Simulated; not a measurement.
# Atoms in Pd₁₆S₇

Pd₁₆S₇ in the cubic space group I4̄3m, with a = 8.888 Å. Cell and atoms were relaxed with PBEsol.

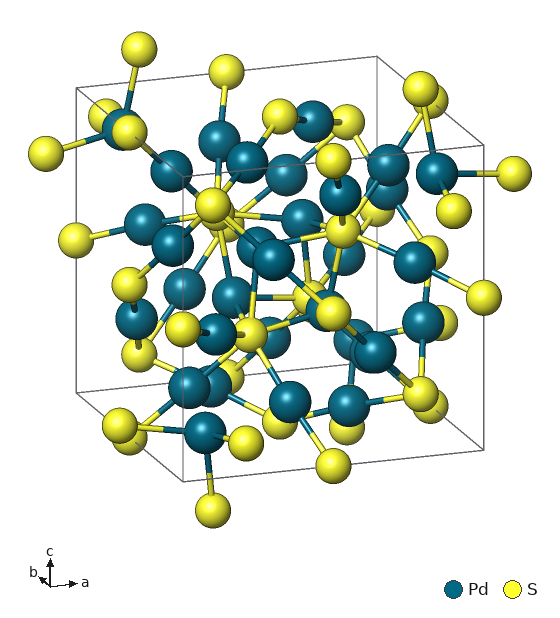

The frame is the conventional cell. Atoms beyond the cell are drawn where they complete the neighbours of those inside.

Of the 32 Pd atoms in the cell, 24 have two S neighbours, 2.25–2.30 Å away, in a straight line. The other 8 have three S neighbours, 2.45 Å away.

The conventional cell holds 2 formula units in 702.2 Å³, which makes a density of 9.11 g/cm³. The structure is taken as given: this run doesn't tell whether it is the form that the compound takes at room conditions.

Measured cost: 5.9 min on 4 threads of Arm Neoverse N1, shared host (cell relaxation, PBEsol, Pd16S7, 23 atoms, k-mesh 6×6×6, cutoff 420 eV).
